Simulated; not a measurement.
# Angle-resolved view of monolayer T-CdI2, part 2 of 3

Wanted: the bands by layer, the work function or ionisation potential, and valence spectra of monolayer T-CdI2. Spin–orbit coupling is left out of the bands unless a step names it.

DFT, LDA, plane-wave PAW, default files, scalar-relativistic (the session's first sound run).

So far, gap on the k-mesh (eV): step 2 (the crystal that the slab is cut from) 2.21.

### Step 4. Layer-resolved bands, DOS and potential

The main run: bands along the zone's path, the projected DOS and the planar potential.

The input, input.yaml:

```yaml
crystal:
  lattice:
    - [4.2440000002, 0.0, 0.0]
    - [-2.1220000001, 3.6754118138, 0.0]
    - [0.0, 0.0, 18.4185256]
  atoms:
    - { symbol: I, position: [0.3333333333, 0.6666666667, 0.5888002661] }
    - { symbol: Cd, position: [0.0, 0.0, 0.5] }
    - { symbol: I, position: [0.6666666667, 0.3333333333, 0.4111997339] }
kpoints:
  mp_grid: { grid: [6, 6, 1] }
scf:
  occupations: { method: fermi_dirac, width: 0.02 }
  n_extra_bands: 8
hamiltonian:
  xc: lda
  pseudopotentials: { kind: paw }
output:
  forces: true
  write_potential: true
  volumetric_format: []
  efg: { contact_densities: true }
  dos:
    projected: true
    de: 0.05
    e_range: [-30, 12]
    method: { smearing: { sigma: 0.12, scheme: gaussian } }
  eigenstates:
    kpoints:
      - [0.33333333, 0.33333333, 0.0]
      - [0.31666667, 0.31666667, 0.0]
      - [0.3, 0.3, 0.0]
      - [0.28333333, 0.28333333, 0.0]
      - [0.26666667, 0.26666667, 0.0]
      - [0.25, 0.25, 0.0]
      # [... 40 more points ...]
      - [0.36666667, 0.26666667, 0.0]
      - [0.35, 0.3, 0.0]
    e_range: [-8.0, 6.0]
    unfold:
      supercell_matrix: [[1, 0, 0], [0, 1, 0], [0, 0, 1]]
      layers:
        axis: 3
        edges: [0.190026, 0.430399, 0.453599, 0.546401, 0.569601, 0.809974]
```

On the command line:

```
$ dft run input.yaml --threads 2 --pin off --max-ram 4096MiB --backend cpu --events-out ev --progress --plain --runs-dir out
```

Numbers of over 12 decimals in the logs are rounded to 6 here.

The program printed:

```text
[...]
Crystal: 3 atoms, lattice volume = 287.300 Å³
Basis set: ecut = 420 eV, 5563 PW (Γ)
Bands: 35, of which v1, the nominal top of the filled ones, is band 27 counted from 1 (26 counted from 0)
Symmetry: 12 space group operations
[...]
k-points: 7 of 36
[...]
SCF iter   1: F=—  HF=-22831.089858 eV  |F-HF|=—  |Δ(HF+E_count)|=         —  Δρ=3.85e-3  dr2=3.19e-2  ethr=1.77e-3  ⟨swp⟩=12.7  Hψ=1405  notcnv=0
[...]
SCF iter   7: F=-22831.081103 eV  HF=-22831.081103 eV  |F-HF|=6.80e-9  |Δ(HF+E_count)|=   1.50e-8  Δρ=2.02e-6  dr2=8.57e-9  ethr=1.85e-10  ⟨swp⟩=11.1  Hψ=1557  notcnv=0
SCF 1 converged in 7 iterations: F = -22831.081103 eV  dr2 = 8.57e-9
[...]
SCF converged after 7 iterations
Free energy (F): -22831.081103 eV
[...]
Internal energy: -22831.081103 eV  (E = F + TS)
E sigma→0 (E₀):  -22831.081103 eV
Fermi energy:    -0.660354 eV
[...]
--- Forces (eV/Å), atoms counted from 1 ---
  atom   1  I      0.00000000     0.00000000     0.08397127
  atom   2  Cd     0.00000000     0.00000000     0.00000000
  atom   3  I     -0.00000000    -0.00000000    -0.08397127
  max |Σ_I F_I| component: 4.63e-18 eV/Å
[...]
atom   1  I  V_zz =   -11.409999   η = 0.0000   by run symmetry: allowed
            electrostatic potential = -8879.234104 V   contact ρ = 1597662.342618 e/Å³
  atom   2  Cd V_zz =    +0.660517   η = 0.0000   by run symmetry: allowed
            electrostatic potential = -7694.911220 V   contact ρ = 1031708.275878 e/Å³
  atom   3  I  V_zz =   -11.409999   η = 0.0000   by run symmetry: allowed
            electrostatic potential = -8879.234104 V   contact ρ = 1597662.342618 e/Å³
--- Band table (eV; the first three rows and the last of 7) ---
  k-point 0: bands = [... 23 lower, -2.2644, -2.2644, -1.9246, -1.9246, 0.9430, 2.3751, 4.2004, 4.2073, ... 4 higher]
  k-point 1: bands = [... 23 lower, -2.6430, -2.6189, -2.5241, -1.9101, 1.4968, 3.0519, 3.8424, 4.3494, ... 4 higher]
  k-point 2: bands = [... 23 lower, -3.3603, -3.1908, -2.3277, -2.0060, 0.9798, 3.2334, 4.3209, 5.0967, ... 4 higher]
  k-point 6: bands = [... 23 lower, -4.3734, -3.9910, -2.4156, -2.4156, 1.3779, 4.4205, 4.4205, 5.8187, ... 4 higher]
```

Elapsed: 23 s, on 2 threads of Arm Neoverse N1, shared host; peak memory 0.58 GiB.

Numbers from this step:

- free energy: -22831.0811 eV
- Fermi energy: -0.6604 eV
- share of occupied states in no projected shell: 0.0098 of the occupied states in the window

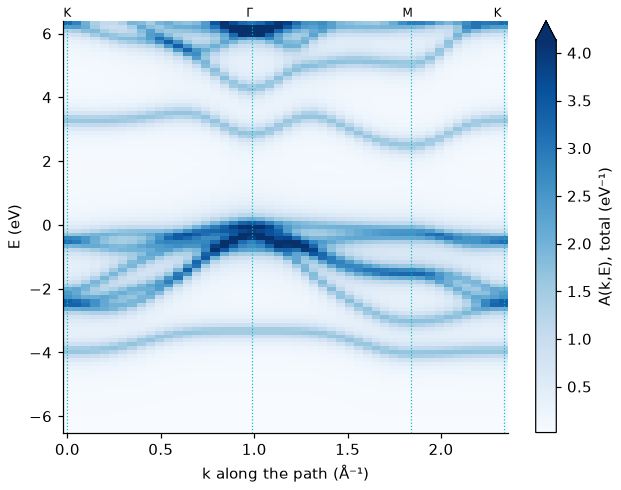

A(k,E), total over k along the path and E. Zero: valence-band maximum.

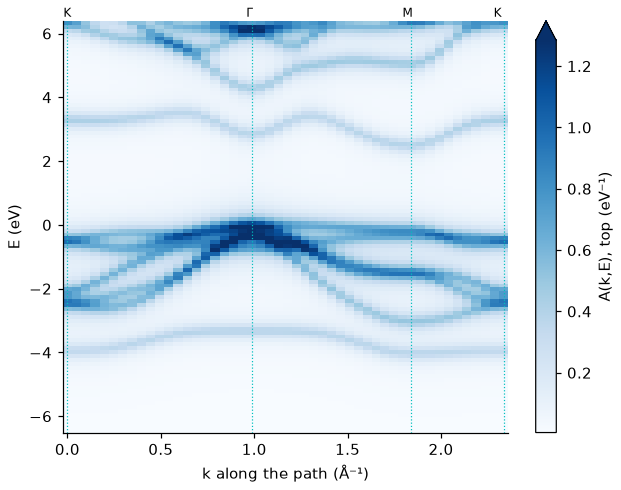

A(k,E), top over k along the path and E. Zero: valence-band maximum.

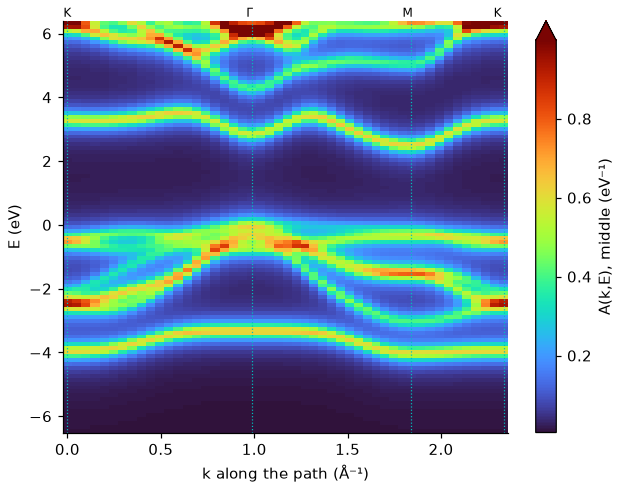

A(k,E), middle over k along the path and E. Zero: valence-band maximum.

Peaks of A(k,E) at the labelled points: for each region the eleven nearest the zero at most, each over 6 % of that point's highest, and the highest may be left out; weight and spread sum the levels within three half widths or 0.3 eV, so near peaks share levels. Peaks of the spectral function, the first 40 of 56 rows:

```
point  weight on  E (eV)  A (1/eV)  weight near the peak  rms spread of levels (eV)
    K      total   -3.95     1.677                     1                          0
    K      total   -2.45     3.595                     3                       0.18
    K      total   -0.51     3.252                     2                          0
    K      total    3.29     1.621                     1                          0
    K      total    6.33     3.196                     2                          0
    K        top   -3.95     0.348                 0.203                          0
    K        top   -2.45         1                 0.889                      0.187
    K        top   -2.11     0.771                 0.889                      0.187
    K        top   -0.51      1.02                 0.629                          0
    K        top    3.29     0.436                 0.269                          0
    K        top    6.33     0.818                 0.511                          0
    K     middle   -3.95     0.627                  0.38                          0
    K     middle   -2.47     1.008                 0.701                      0.134
    K     middle   -0.51     0.748                 0.459                          0
    K     middle    3.29     0.586                 0.363                          0
    K     middle    6.33     1.267                 0.794                          0
    Γ      total   -3.31     1.632                     1                          0
    Γ      total   -0.33     4.377                     5                       0.27
    Γ      total   -0.05     4.193                     4                       0.17
    Γ      total    2.85     1.683                     1                          0
    Γ      total    4.29      1.72                     1                          0
    Γ      total    6.13     6.426                     4                      0.009
    Γ        top   -3.31     0.396                 0.241                          0
    Γ        top   -0.33     1.458                 1.641                      0.263
    Γ        top   -0.05     1.404                 1.346                       0.17
    Γ        top    2.85     0.378                 0.222                          0
    Γ        top    4.29      0.45                 0.263                          0
    Γ        top    6.13     1.535                 0.958                      0.011
    Γ     middle   -3.31     0.668                 0.415                          0
    Γ     middle   -0.71     0.531                 0.508                      0.194
    Γ     middle   -0.35     0.629                 0.813                      0.299
    Γ     middle   -0.05     0.633                 0.564                      0.169
    Γ     middle    2.85     0.571                 0.346                          0
    Γ     middle    4.29     0.413                 0.238                          0
    Γ     middle    6.11     1.744                 1.091                      0.004
    M      total   -4.03     1.684                     1                          0
    M      total   -3.03     1.725                     1                          0
    M      total   -1.51     3.304                     2                      0.008
    M      total   -0.27     2.597                     2                      0.106
    M      total    2.49     1.639                     1                          0
```

The DOS has structure finer than the step of the table below, so its rows give means over 2 eV, whole bins alone (the curve runs from -14.0 to 7.42 eV). Peaks (eV: height): total -11.5: 11.9, -7.4: 27.5, 6.3: 7.78, 7.0: 8.37; I 5p -2.8: 2.75, -2.0: 4.07, -1.5: 6.09, -0.6: 7.37; Cd 4d -7.4: 26.9; I 5s -11.5: 11.3; Cd 5s -4.0: 1.32, 2.5: 0.356, 3.0: 1.48, 3.4: 1.50.

* holds the states left over by the projection beside any projected weight of its own. DOS against E, zero at the valence-band maximum; means over each step; values in states/eV/cell:

```
E (eV)   total    I 5p   Cd 4d     I 5s    Cd 5s   Cd 5p*
   -12    2.00  0.0124  0.0532     1.87   0.0659  0.00322
   -10       0       0       0        0        0        0
    -8    4.97  0.0955    4.81   0.0485  0.00304  0.00424
    -6  0.0339  7.1e-4  0.0316  0.00146   6.2e-5   2.4e-5
    -4    1.05   0.636  0.0138   0.0489    0.342  0.00925
    -2    2.39    2.26  0.0216  0.00696  0.00731   0.0880
     0    2.56    2.47  0.0603  0.00188  0.00298   0.0267
     2   0.326   0.116  4.9e-4  0.00586    0.163   0.0411
     4   0.851   0.264  6.0e-4   0.0155    0.339    0.232
     6    3.33  0.0733  5.9e-4  0.00288   0.0286     3.22
```

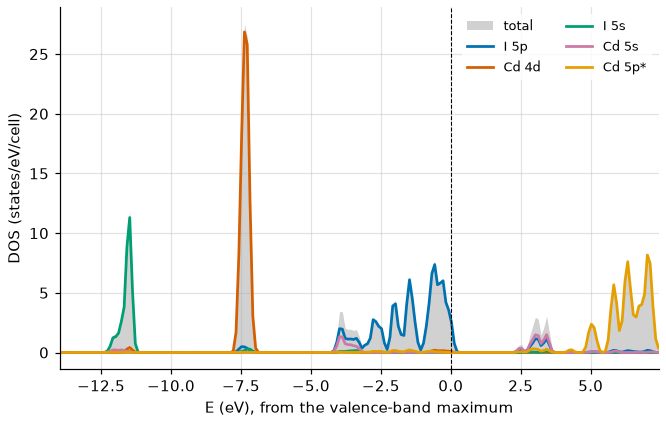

DOS against E.

This run's widths, added to any smearing of the DOS itself: Gaussian 0.15 eV, Lorentzian 0.2 eV plus 0.08 an eV of depth. Intensity against binding energy, zero at the valence-band maximum; values in % of the maximum within 13 eV:

```csv
binding energy (eV),21.2 eV,100 eV,1486.7 eV,5950 eV,9251.7 eV
0,51.1,17.6,13.0,44.8,51.1
2,46.4,16.0,11.7,41.3,47.4
4,17.8,9.40,6.97,23.5,28.4
6,5.62,9.57,9.34,10.5,8.66
8,17.8,33.2,32.9,34.1,26.5
10,1.48,5.85,4.00,10.5,13.4
12,-,19.5,9.21,45.0,64.8
```

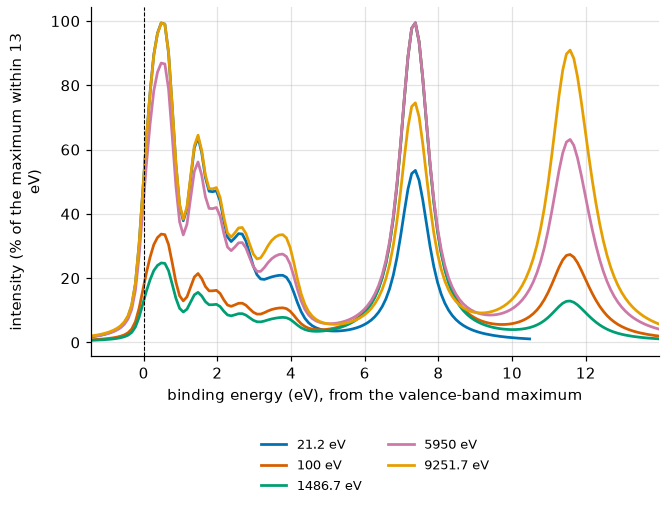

Intensity, plotted against binding energy.

Maxima picked by a test of local sharpness, so broad peaks and shoulders can be missing; peaks within 0.45 eV of a curve's cut are left out. Valence peaks, by row:

```
photon energy (eV)  binding energy (eV)  height (% of the maximum within 13 eV)  main shell  its share (%)
              21.2                 7.35                                    53.8       Cd 4d          94.36
              21.2                 3.75                                   20.93        I 5p          95.76
              21.2                  2.6                                   34.05        I 5p          98.16
              21.2                 1.95                                   47.45        I 5p          98.69
              21.2                 1.45                                    64.1        I 5p          99.04
              21.2               0.5503                                     100        I 5p          98.85
               100                11.55                                   27.43        I 5s          92.52
               100                 7.35                                     100       Cd 4d          97.57
               100                 3.75                                   10.78        I 5p          59.44
               100                 2.65                                   12.28        I 5p          86.92
               100                 1.45                                   21.52        I 5p          94.27
               100               0.5003                                   33.88        I 5p          93.21
              1487                11.55                                   12.93        I 5s           84.7
              1487                 7.35                                     100       Cd 4d          98.67
              1487                  3.8                                   7.806        I 5p          58.45
              1487                 2.65                                   9.013        I 5p          84.81
              1487                 1.45                                   15.65        I 5p          92.87
              1487               0.5003                                   24.86        I 5p             91
              5950                11.55                                    63.3        I 5s           95.8
              5950                 7.35                                     100       Cd 4d          93.87
              5950                 3.75                                   27.53        I 5p          62.47
              5950                 2.65                                   31.26        I 5p          91.65
              5950                 1.95                                   42.18        I 5p          95.27
              5950                 1.45                                   56.37        I 5p          96.63
              5950               0.5503                                   87.48        I 5p          96.96
              9252                11.55                                   91.14        I 5s          97.25
              9252                 7.35                                   74.98       Cd 4d          89.14
              9252                 3.75                                    33.6        I 5p          58.94
              9252                 2.65                                   35.97        I 5p           91.7
              9252                 1.95                                    48.4        I 5p          95.58
              9252                 1.45                                   64.75        I 5p          96.86
              9252               0.5503                                     100        I 5p          97.65
```

From the valence-band maximum. Planar mean, electrostatic potential against z:

```
z (Å)  planar mean, electrostatic potential (eV)
    0                                       6.54
    1                                       6.54
    2                                       6.54
    3                                       6.54
    4                                       6.53
    5                                       6.51
    6                                       6.03
    7                                      0.521
    8                                      -1.05
    9                                      -2.23
   10                                      -1.56
   11                                      0.203
   12                                       4.77
   13                                       6.45
   14                                       6.53
   15                                       6.54
   16                                       6.54
   17                                       6.54
   18                                       6.54
```

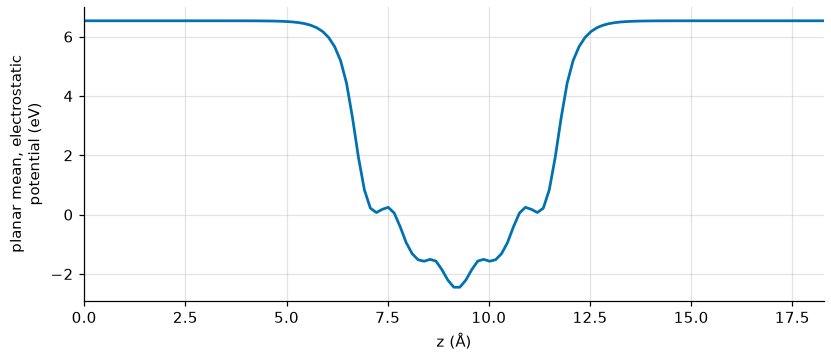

Planar mean, electrostatic potential, plotted against z.

Sums over each group's atoms; left-over states aren't shared out by site. Site centres, by row:

```csv
group,element,shell,occupied states,centre of occupied part (eV),centre up to the window's top (eV)
layer 1,I,5s,1.973,-11.24,-11.05
layer 1,I,5p,5.479,-1.575,-1.151
layer 2,Cd,5s,0.8427,-4.986,-0.344
layer 2,Cd,4d,9.99,-7.28,-7.276
layer 3,I,5s,1.973,-11.24,-11.05
layer 3,I,5p,5.479,-1.575,-1.151
```

The spectra weight each projected shell by its atomic cross section (Dirac–Hartree–Slater) and angular factor, for unpolarised light with the analyser at 60° from the beam. Broadening, on top of any smearing of the DOS itself: a Gaussian of 0.15 eV and a Lorentzian of 0.2 eV plus 0.08 times the binding energy (full widths), Fermi edge at 300 K. Each atom is damped by exp[−depth/(λ cos θ)], θ = 75° from the normal, λ from the universal curve. Curves are cut 10 eV under the photon energy, above any shell that the free atom's threshold puts out of reach, or at the lower edge of the window: 10.5 eV at 21.2 eV, 14 eV at 100 eV, 14 eV at 1486.7 eV, 14 eV at 5950 eV and 14 eV at 9251.7 eV. A star in tables and legends marks shells that hold the states left over by the projection (1.0 % of the filled ones), a stand-in for orbitals that the files don't project on. Dipole terms alone, which is rough above 3 keV; no background, satellites or final-state effects.

How the area divides among the shells (%):

```
shell  21.2 eV  100 eV  1486.7 eV  5950 eV  9251.7 eV
 I 5s      0.0    19.8       10.5     27.5       36.2
 I 5p     74.7    26.0       22.8     40.6       42.0
Cd 5s      0.0     1.0        0.8      2.2        2.8
Cd 4d     25.1    53.1       65.7     29.6       19.0
```

Cross sections used, in Mb an electron:

```csv
shell,21.2 eV,100 eV,1486.7 eV,5950 eV,9251.7 eV
I 5s,-,0.046,9.6e-4,7.1e-5,2.8e-5
I 5p,1.9,0.024,7.5e-4,3.8e-5,1.2e-5
Cd 5s,0.0084,0.020,3.6e-4,2.6e-5,1.0e-5
Cd 4d,0.96,0.086,0.0026,3.2e-5,6.4e-6
```

Regions along c: top from 10.5 to 14.9 Å, middle from 8.4 to 10.1 Å.

States with weight above 0.08 nearest the zero at K of the zone, within the window kept, -4.0 to 6.4 eV (levels that the program groups as degenerate share a row):

| E (eV) | weight, total | weight, top | weight, middle |
| --- | --- | --- | --- |
| -3.96 | 1.00 | 0.20 | 0.38 |
| -2.46 | 2.00 | 0.54 | 0.60 |
| -2.08 | 1.00 | 0.35 | 0.10 |
| -0.51 | 2.00 | 0.63 | 0.46 |
| 3.29 | 1.00 | 0.27 | 0.36 |
| 6.33 | 2.00 | 0.51 | 0.79 |

States with weight above 0.08 nearest the zero at Γ of the zone, within the window kept, -4.0 to 6.4 eV (levels that the program groups as degenerate share a row):

```
E (eV)  weight, total  weight, top  weight, middle
 -3.32           1.00         0.24            0.41
 -0.74           1.00         0.29            0.25
 -0.35           2.00         0.67            0.26
 -0.01           2.00         0.67            0.30
  2.85           1.00         0.22            0.35
  4.29           1.00         0.26            0.24
  6.11           1.00         0.27            0.06
  6.12           2.00         0.33            0.97
  6.13           1.00         0.37            0.06
```

States with weight above 0.08 nearest the zero at M of the zone, within the window kept, -4.0 to 6.4 eV (levels that the program groups as degenerate share a row):

| E (eV) | weight, total | weight, top | weight, middle |
| --- | --- | --- | --- |
| -4.03 | 1.00 | 0.22 | 0.37 |
| -3.02 | 1.00 | 0.29 | 0.23 |
| -1.51 | 1.00 | 0.29 | 0.22 |
| -1.50 | 1.00 | 0.30 | 0.27 |
| -0.36 | 1.00 | 0.28 | 0.29 |
| -0.15 | 1.00 | 0.36 | 0.11 |
| 2.48 | 1.00 | 0.24 | 0.38 |
| 5.05 | 1.00 | 0.28 | 0.23 |
| 6.33 | 1.00 | 0.31 | 0.26 |

The largest force component on a free atom is 0.084 eV/Å. The relaxation held a dispersion term that this run leaves out, so the two needn't agree; the term doesn't enter the levels.

(Part 2 of 3 ends here.)

[Logs are printed without paths, hosts, clocks, repeated set-up lines and the standing remarks that a program may print on its own settings, such as how far it seeks lower states.]

[Hosts, paths, dates, database ids (printed as entryN), source tags and the programs' standing remarks are cut or masked in the printed files.]

[Maps of the electrostatic potential energy from the program leave out the sawtooth potential of an applied field or a dipole correction, so their vacuum need not be flat; work functions include it.]
